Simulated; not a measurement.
# Al2O3 (R-3c): the host for defect calculations, part 3 of 3

Aim: the runs on the perfect crystal Al2O3 (R-3c) that a defect calculation needs first.

Plane-wave PAW DFT, PBEsol; relaxation of the host's cell and atoms (the session's first sound run).

So far. Step 3 (Dielectric tensors of the host): The principal values of the electronic dielectric tensor are 3.26, 3.30 and 3.30. The principal values of the static dielectric tensor are 9.72, 9.72 and 11.81.

## 7. Defect free supercell relaxed from displaced atoms

This step: plane-wave PAW DFT, PBEsol; relaxation of the defect-free supercell from random displacements, a test of the host's stability.

File pristine.rattled/input.yaml:

```yaml
crystal:
  lattice:
    - [4.7738674274, 2.7561936443, 8.6765380597]
    - [-4.7738674274, 2.7561936443, 8.6765380597]
    - [0.0, -5.5123872885, 8.6765380597]
  atoms:
    - { symbol: Al, position: [0.323960443, 0.323960443, 0.323960443] }
    - { symbol: Al, position: [0.426039557, 0.426039557, 0.426039557] }
    - { symbol: Al, position: [0.073960443, 0.073960443, 0.073960443] }
    - { symbol: Al, position: [0.176039557, 0.176039557, 0.176039557] }
    - { symbol: O, position: [0.2220701173, 0.0279298827, 0.375] }
    - { symbol: O, position: [0.4720701173, 0.125, 0.2779298827] }
    - { symbol: O, position: [0.0279298827, 0.375, 0.2220701173] }
    - { symbol: O, position: [0.375, 0.2220701173, 0.0279298827] }
    - { symbol: O, position: [0.125, 0.2779298827, 0.4720701173] }
    - { symbol: O, position: [0.2779298827, 0.4720701173, 0.125] }
    - { symbol: Al, position: [0.323960443, 0.323960443, 0.823960443] }
    - { symbol: Al, position: [0.426039557, 0.426039557, 0.926039557] }
    - { symbol: Al, position: [0.073960443, 0.073960443, 0.573960443] }
    - { symbol: Al, position: [0.176039557, 0.176039557, 0.676039557] }
    - { symbol: O, position: [0.2220701173, 0.0279298827, 0.875] }
    - { symbol: O, position: [0.4720701173, 0.125, 0.7779298827] }
    - { symbol: O, position: [0.0279298827, 0.375, 0.7220701173] }
    - { symbol: O, position: [0.375, 0.2220701173, 0.5279298827] }
    - { symbol: O, position: [0.125, 0.2779298827, 0.9720701173] }
    - { symbol: O, position: [0.2779298827, 0.4720701173, 0.625] }
    - { symbol: Al, position: [0.323960443, 0.823960443, 0.323960443] }
    - { symbol: Al, position: [0.426039557, 0.926039557, 0.426039557] }
    - { symbol: Al, position: [0.073960443, 0.573960443, 0.073960443] }
    - { symbol: Al, position: [0.176039557, 0.676039557, 0.176039557] }
    - { symbol: O, position: [0.2220701173, 0.5279298827, 0.375] }
    - { symbol: O, position: [0.4720701173, 0.625, 0.2779298827] }
    - { symbol: O, position: [0.0279298827, 0.875, 0.2220701173] }
    - { symbol: O, position: [0.375, 0.7220701173, 0.0279298827] }
    - { symbol: O, position: [0.125, 0.7779298827, 0.4720701173] }
    - { symbol: O, position: [0.2779298827, 0.9720701173, 0.125] }
    - { symbol: Al, position: [0.323960443, 0.823960443, 0.823960443] }
    - { symbol: Al, position: [0.426039557, 0.926039557, 0.926039557] }
    - { symbol: Al, position: [0.073960443, 0.573960443, 0.573960443] }
    - { symbol: Al, position: [0.176039557, 0.676039557, 0.676039557] }
    - { symbol: O, position: [0.2220701173, 0.5279298827, 0.875] }
    - { symbol: O, position: [0.4720701173, 0.625, 0.7779298827] }
    - { symbol: O, position: [0.0279298827, 0.875, 0.7220701173] }
    - { symbol: O, position: [0.375, 0.7220701173, 0.5279298827] }
    - { symbol: O, position: [0.125, 0.7779298827, 0.9720701173] }
    - { symbol: O, position: [0.2779298827, 0.9720701173, 0.625] }
    - { symbol: Al, position: [0.823960443, 0.323960443, 0.323960443] }
    - { symbol: Al, position: [0.926039557, 0.426039557, 0.426039557] }
    - { symbol: Al, position: [0.573960443, 0.073960443, 0.073960443] }
    - { symbol: Al, position: [0.676039557, 0.176039557, 0.176039557] }
    - { symbol: O, position: [0.7220701173, 0.0279298827, 0.375] }
    - { symbol: O, position: [0.9720701173, 0.125, 0.2779298827] }
    - { symbol: O, position: [0.5279298827, 0.375, 0.2220701173] }
    - { symbol: O, position: [0.875, 0.2220701173, 0.0279298827] }
    - { symbol: O, position: [0.625, 0.2779298827, 0.4720701173] }
    - { symbol: O, position: [0.7779298827, 0.4720701173, 0.125] }
    - { symbol: Al, position: [0.823960443, 0.323960443, 0.823960443] }
    - { symbol: Al, position: [0.926039557, 0.426039557, 0.926039557] }
    - { symbol: Al, position: [0.573960443, 0.073960443, 0.573960443] }
    - { symbol: Al, position: [0.676039557, 0.176039557, 0.676039557] }
    - { symbol: O, position: [0.7220701173, 0.0279298827, 0.875] }
    - { symbol: O, position: [0.9720701173, 0.125, 0.7779298827] }
    - { symbol: O, position: [0.5279298827, 0.375, 0.7220701173] }
    - { symbol: O, position: [0.875, 0.2220701173, 0.5279298827] }
    - { symbol: O, position: [0.625, 0.2779298827, 0.9720701173] }
    - { symbol: O, position: [0.7779298827, 0.4720701173, 0.625] }
    - { symbol: Al, position: [0.823960443, 0.823960443, 0.323960443] }
    - { symbol: Al, position: [0.926039557, 0.926039557, 0.426039557] }
    - { symbol: Al, position: [0.573960443, 0.573960443, 0.073960443] }
    - { symbol: Al, position: [0.676039557, 0.676039557, 0.176039557] }
    - { symbol: O, position: [0.7220701173, 0.5279298827, 0.375] }
    - { symbol: O, position: [0.9720701173, 0.625, 0.2779298827] }
    - { symbol: O, position: [0.5279298827, 0.875, 0.2220701173] }
    - { symbol: O, position: [0.875, 0.7220701173, 0.0279298827] }
    - { symbol: O, position: [0.625, 0.7779298827, 0.4720701173] }
    - { symbol: O, position: [0.7779298827, 0.9720701173, 0.125] }
    - { symbol: Al, position: [0.823960443, 0.823960443, 0.823960443] }
    - { symbol: Al, position: [0.926039557, 0.926039557, 0.926039557] }
    - { symbol: Al, position: [0.573960443, 0.573960443, 0.573960443] }
    - { symbol: Al, position: [0.676039557, 0.676039557, 0.676039557] }
    - { symbol: O, position: [0.7220701173, 0.5279298827, 0.875] }
    - { symbol: O, position: [0.9720701173, 0.625, 0.7779298827] }
    - { symbol: O, position: [0.5279298827, 0.875, 0.7220701173] }
    - { symbol: O, position: [0.875, 0.7220701173, 0.5279298827] }
    - { symbol: O, position: [0.625, 0.7779298827, 0.9720701173] }
    - { symbol: O, position: [0.7779298827, 0.9720701173, 0.625] }
basis:
  ecutwfc: 420
  xc_grid: 2
hamiltonian:
  xc: pbesol
kpoints:
  mp_grid: { grid: [1, 1, 1], shift: [0.25, 0.25, 0.25] }
scf:
  occupations: { method: fermi_dirac, width: 0.01 }
  max_iter: 80
output:
  forces: true
relax:
  f_tol: 0.01
  max_steps: 120
  random_displacement: { amplitude: 0.08, seed: 5343 }
checkpoint:
  write: "../pristine.rattled.run"
  compress: false
  write_wavefunctions: false
  write_every: 100000
```

Launch:

```bash
$ dft run input.yaml --threads 8 --pin off --max-ram 22609MiB --backend cpu --events-out ev --progress --plain --runs-dir out
```

Numbers of over 12 decimals in the logs are rounded to 6 here.

What it wrote:

```text
[...]
Crystal: 80 atoms, lattice volume = 684.980 Å³
Basis set: ecut = 420 eV, 13367 PW (Γ), exchange–correlation on 144×144×144 points (8 copies of the dense FFT grid, shifted against one another)
Bands: 272, of which v1, the nominal top of the filled ones, is band 192 counted from 1 (191 counted from 0)
Symmetry: 1 space group operations
k-points: 1
[...]
SCF iter   1: F=—  HF=-43826.230863 eV  |F-HF|=—  |Δ(HF+E_count)|=         —  Δρ=1.56e-2  dr2=1.25e0  ethr=1.77e-3  ⟨swp⟩=7.0  Hψ=1316  notcnv=0  defer=34
[...]
SCF iter   6: F=-43825.845741 eV  HF=-43825.845742 eV  |F-HF|=9.07e-7  |Δ(HF+E_count)|=   1.23e-5  Δρ=2.09e-5  dr2=1.83e-6  ethr=6.51e-10  ⟨swp⟩=4.0  Hψ=803  notcnv=0
SCF 1 converged in 6 iterations: F = -43825.845741 eV  dr2 = 1.83e-6
[...]
relax step   1: F+E_penalty+E_count = -43825.84574110 eV  Δ(F+E_penalty+E_count) = +0.000e0 eV  max|allowed force component| = 2.582e0 eV/Å  Δτ_max = 0.0000 Å  (6 SCF iters, dr2 threshold 2.50e-6 eV, accepted)
[...]
relax step   2: F+E_penalty+E_count = -43828.82708418 eV  Δ(F+E_penalty+E_count) = -2.981e0 eV  max|allowed force component| = 1.701e0 eV/Å  Δτ_max = 0.0715 Å  (6 SCF iters, dr2 threshold 1.00e-4 eV, accepted)
relax step   3: F+E_penalty+E_count = -43830.46683750 eV  Δ(F+E_penalty+E_count) = -1.640e0 eV  max|allowed force component| = 2.359e-2 eV/Å  Δτ_max = 0.0807 Å  (6 SCF iters, dr2 threshold 1.00e-4 eV, accepted)
relax step   4: F+E_penalty+E_count = -43830.46684336 eV  Δ(F+E_penalty+E_count) = -5.859e-6 eV  max|allowed force component| = 2.377e-2 eV/Å  Δτ_max = 0.0000 Å  (4 SCF iters, accepted)
SCF iter   1: F=—  HF=-43830.466765 eV  |F-HF|=—  |Δ(HF+E_count)|=         —  Δρ=1.82e-4  dr2=1.86e-4  ethr=1.02e-6  ⟨swp⟩=2.0  Hψ=516  notcnv=0  defer=76
[...]
SCF iter   5: F=-43830.467269 eV  HF=-43830.467269 eV  |F-HF|=7.40e-9  |Δ(HF+E_count)|=   1.30e-8  Δρ=1.68e-6  dr2=1.42e-8  ethr=2.60e-11  ⟨swp⟩=4.0  Hψ=687  notcnv=0
SCF 5 converged in 5 iterations: F = -43830.467269 eV  dr2 = 1.42e-8
relax step   5: F+E_penalty+E_count = -43830.46726890 eV  Δ(F+E_penalty+E_count) = -4.255e-4 eV  max|allowed force component| = 9.088e-4 eV/Å  Δτ_max = 0.0028 Å  (5 SCF iters, accepted)
SCF converged after 5 iterations
Free energy (F): -43830.467269 eV
[...]
Internal energy: -43830.467269 eV  (E = F + TS)
E sigma→0 (E₀):  -43830.467269 eV
Fermi energy:    10.686558 eV
[...]
--- Forces (eV/Å), atoms counted from 1 ---
  atom   1  Al     0.00047073    -0.00017027     0.00022020
  atom   2  Al     0.00006625     0.00022965     0.00008327
  atom   3  Al    -0.00015586    -0.00037230    -0.00033862
  atom   4  Al    -0.00056333     0.00030512     0.00003306
  atom   5  O     -0.00010279    -0.00024711     0.00030769
  atom   6  O      0.00010182    -0.00008994     0.00032983
  atom   7  O     -0.00020857    -0.00016199     0.00016026
  atom   8  O      0.00033240    -0.00004032     0.00026925
  atom   9  O     -0.00022309     0.00019910    -0.00017011
  atom  10  O      0.00006165     0.00022754    -0.00000332
  atom  11  Al     0.00001656     0.00015212    -0.00064123
  atom  12  Al    -0.00059349    -0.00031993    -0.00017087
  atom  13  Al     0.00009760     0.00013862    -0.00090808
  atom  14  Al    -0.00018747    -0.00040901     0.00018778
  atom  15  O      0.00007669     0.00008399    -0.00030716
  atom  16  O     -0.00006776    -0.00011772    -0.00003108
  atom  17  O      0.00013705     0.00047254    -0.00003272
  atom  18  O      0.00030342     0.00007696    -0.00016628
  atom  19  O      0.00019490    -0.00014684     0.00043174
  atom  20  O      0.00030843     0.00015961     0.00018484
  atom  21  Al     0.00003416    -0.00007677    -0.00039968
  atom  22  Al     0.00011978    -0.00012268    -0.00022436
  atom  23  Al    -0.00006193     0.00006801    -0.00041948
  atom  24  Al    -0.00004668     0.00004143    -0.00003351
  atom  25  O     -0.00030238     0.00029375     0.00025625
  atom  26  O     -0.00000470    -0.00016795     0.00010352
  atom  27  O     -0.00007393    -0.00024680    -0.00040438
  atom  28  O     -0.00013889    -0.00004131     0.00000230
  atom  29  O      0.00002016    -0.00019507     0.00021699
  atom  30  O      0.00020505     0.00017732    -0.00003210
  atom  31  Al    -0.00007062     0.00004210     0.00004788
  atom  32  Al     0.00003545     0.00005939     0.00020084
  atom  33  Al    -0.00035379    -0.00026223    -0.00033729
  atom  34  Al    -0.00042959     0.00034688     0.00031661
  atom  35  O      0.00032744     0.00000861     0.00069299
  atom  36  O      0.00002168     0.00001035     0.00002323
  atom  37  O      0.00028244     0.00004195     0.00049395
  atom  38  O      0.00011337     0.00012277     0.00033728
  atom  39  O      0.00003223    -0.00024582     0.00008751
  atom  40  O      0.00034918     0.00008700     0.00008532
[...]
atom  69  O     -0.00027102     0.00033101    -0.00005251
  atom  70  O     -0.00036478    -0.00007573     0.00020018
  atom  71  Al    -0.00029999    -0.00068724    -0.00065796
  atom  72  Al    -0.00003382    -0.00002372    -0.00025335
  atom  73  Al     0.00024812    -0.00023440    -0.00001360
  atom  74  Al     0.00025069     0.00018082    -0.00043864
  atom  75  O      0.00012893    -0.00008925    -0.00038006
  atom  76  O      0.00038728     0.00017796    -0.00000526
  atom  77  O      0.00001082    -0.00031736     0.00002057
  atom  78  O     -0.00008499    -0.00032367     0.00003347
  atom  79  O     -0.00002048     0.00008830    -0.00011992
  atom  80  O      0.00005132    -0.00007383     0.00002441
  max |Σ_I F_I| component: 5.46e-5 eV/Å
--- Relaxed structure (5 steps of the walk, 5 accepted, 0 SCFs on fresh bases) ---
  F+E_penalty+E_count = -43830.46726890 eV   max|allowed force component| = 9.088e-4 eV/Å
  atoms:
    - { symbol: Al, position: [0.324012, 0.324038, 0.324902] }
    - { symbol: Al, position: [0.426103, 0.426120, 0.427000] }
    - { symbol: Al, position: [0.074018, 0.074038, 0.074903] }
    - { symbol: Al, position: [0.176104, 0.176118, 0.177002] }
    - { symbol: O, position: [0.222089, 0.028047, 0.375954] }
    - { symbol: O, position: [0.472086, 0.125080, 0.278918] }
    - { symbol: O, position: [0.028033, 0.375076, 0.222983] }
    - { symbol: O, position: [0.375054, 0.222110, 0.028921] }
    - { symbol: O, position: [0.125060, 0.278047, 0.472985] }
    - { symbol: O, position: [0.278029, 0.472109, 0.125949] }
    - { symbol: Al, position: [0.324009, 0.324034, 0.824913] }
    - { symbol: Al, position: [0.426109, 0.426122, 0.926993] }
    - { symbol: Al, position: [0.074014, 0.074035, 0.574912] }
    - { symbol: Al, position: [0.176109, 0.176124, 0.676993] }
    - { symbol: O, position: [0.222092, 0.028050, 0.875950] }
    - { symbol: O, position: [0.472089, 0.125080, 0.778921] }
    - { symbol: O, position: [0.028025, 0.375077, 0.722985] }
    - { symbol: O, position: [0.375061, 0.222109, 0.528921] }
    - { symbol: O, position: [0.125054, 0.278049, 0.972980] }
    - { symbol: O, position: [0.278023, 0.472107, 0.625955] }
    - { symbol: Al, position: [0.324016, 0.824032, 0.324909] }
    - { symbol: Al, position: [0.426102, 0.926126, 0.426997] }
    - { symbol: Al, position: [0.074017, 0.574032, 0.074909] }
    - { symbol: Al, position: [0.176103, 0.676127, 0.176997] }
    - { symbol: O, position: [0.222089, 0.528043, 0.375953] }
    - { symbol: O, position: [0.472088, 0.625077, 0.278922] }
    - { symbol: O, position: [0.028033, 0.875082, 0.222979] }
    - { symbol: O, position: [0.375060, 0.722109, 0.028921] }
    - { symbol: O, position: [0.125060, 0.778046, 0.472978] }
    - { symbol: O, position: [0.278028, 0.972110, 0.125953] }
    - { symbol: Al, position: [0.324015, 0.824034, 0.824907] }
    - { symbol: Al, position: [0.426105, 0.926124, 0.926996] }
    - { symbol: Al, position: [0.074016, 0.574032, 0.574906] }
    - { symbol: Al, position: [0.176101, 0.676118, 0.676998] }
    - { symbol: O, position: [0.222082, 0.528047, 0.875952] }
    - { symbol: O, position: [0.472088, 0.625079, 0.778923] }
    - { symbol: O, position: [0.028026, 0.875079, 0.722978] }
    - { symbol: O, position: [0.375055, 0.722106, 0.528923] }
    - { symbol: O, position: [0.125061, 0.778050, 0.972978] }
    - { symbol: O, position: [0.278027, 0.972110, 0.625953] }
    - { symbol: Al, position: [0.824018, 0.324035, 0.324910] }
    - { symbol: Al, position: [0.926104, 0.426124, 0.427001] }
    - { symbol: Al, position: [0.574010, 0.074033, 0.074907] }
    - { symbol: Al, position: [0.676103, 0.176125, 0.176993] }
    - { symbol: O, position: [0.722090, 0.028048, 0.375950] }
    - { symbol: O, position: [0.972089, 0.125081, 0.278925] }
    - { symbol: O, position: [0.528029, 0.375078, 0.222977] }
    - { symbol: O, position: [0.875060, 0.222105, 0.028921] }
    - { symbol: O, position: [0.625060, 0.278053, 0.472981] }
    - { symbol: O, position: [0.778031, 0.472107, 0.125955] }
    - { symbol: Al, position: [0.824018, 0.324028, 0.824910] }
    - { symbol: Al, position: [0.926096, 0.426125, 0.926997] }
    - { symbol: Al, position: [0.574019, 0.074032, 0.574907] }
    - { symbol: Al, position: [0.676099, 0.176130, 0.676997] }
    - { symbol: O, position: [0.722087, 0.028048, 0.875949] }
    - { symbol: O, position: [0.972090, 0.125074, 0.778922] }
    - { symbol: O, position: [0.528026, 0.375080, 0.722982] }
    - { symbol: O, position: [0.875058, 0.222111, 0.528923] }
    - { symbol: O, position: [0.625059, 0.278044, 0.972979] }
    - { symbol: O, position: [0.778028, 0.472109, 0.625955] }
    - { symbol: Al, position: [0.824010, 0.824035, 0.324910] }
    - { symbol: Al, position: [0.926104, 0.926124, 0.426994] }
    - { symbol: Al, position: [0.574010, 0.574036, 0.074914] }
    - { symbol: Al, position: [0.676108, 0.676124, 0.176993] }
    - { symbol: O, position: [0.722089, 0.528052, 0.375951] }
    - { symbol: O, position: [0.972090, 0.625080, 0.278921] }
    - { symbol: O, position: [0.528027, 0.875076, 0.222981] }
    - { symbol: O, position: [0.875062, 0.722106, 0.028921] }
    - { symbol: O, position: [0.625056, 0.778048, 0.472986] }
    - { symbol: O, position: [0.778029, 0.972104, 0.125952] }
    - { symbol: Al, position: [0.824019, 0.824039, 0.824900] }
    - { symbol: Al, position: [0.926104, 0.926121, 0.926999] }
    - { symbol: Al, position: [0.574012, 0.574039, 0.574905] }
    - { symbol: Al, position: [0.676104, 0.676123, 0.677002] }
    - { symbol: O, position: [0.722086, 0.528050, 0.875957] }
    - { symbol: O, position: [0.972082, 0.625082, 0.778921] }
    - { symbol: O, position: [0.528031, 0.875080, 0.722979] }
    - { symbol: O, position: [0.875061, 0.722109, 0.528918] }
    - { symbol: O, position: [0.625060, 0.778050, 0.972982] }
    - { symbol: O, position: [0.778029, 0.972112, 0.625948] }
```

Elapsed: 22 s, on 8 threads of Arm Neoverse V2, shared host; peak memory 1.3 GiB; 2.3 min of CPU time.

The steps of the relaxation:

```csv
step,energy less that of the first step (eV),largest force component (eV/Å)
1,0.0000,2.5821
2,-2.9813,1.7006
3,-4.6211,0.0236
4,-4.6211,0.0238
5,-4.6215,0.0009
```

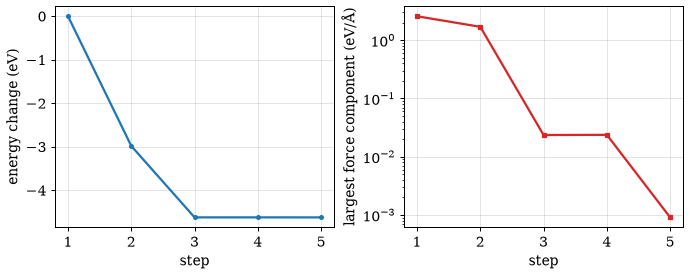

Energy and largest force along the relaxation.

The relaxation ends 58 meV an atom lower than the displaced start, with a largest force component of 9.1e-4 eV/Å.

## 8. Results

- primitive cell vectors, lengths: 5.140, 5.140, 5.140 Å
- electronic dielectric constant: principal values (3.26, 3.30, 3.30)
- static dielectric constant: principal values (9.72, 9.72, 11.81)
- gap on the k-mesh of the response run (PBEsol): 6.03 eV
- supercell relaxed in its symmetry less the displaced and relaxed one: 0.000 eV
- energy an atom at one point at (¼, ¼, ¼) less that on the dense mesh: 0.004 eV

**Reading.** Step 7: The energy fell by 4.622 eV from the randomly displaced start; the atoms end within 0.005 Å of the sites as typed, once the mean shift is taken out. The displaced cell ends within 0.01 eV of the symmetric one relaxed in its symmetry, so no lower structure shows in this supercell. The k-mesh can miss the band edges, so this gap is an upper bound at this level. All at zero temperature.

[Logs are printed without paths, hosts, clocks, repeated set-up lines and the standing remarks that a program may print on its own settings, such as how far it seeks lower states.]

[Hosts, paths, dates, database ids (printed as entryN), source tags and the programs' standing remarks are cut or masked in the printed files.]

[Runs of the host that timed out are not shown.]

[For some hosts the program warned that the k-mesh of the response run may be too coarse for force constants and the static dielectric constant; such warnings are not always shown.]
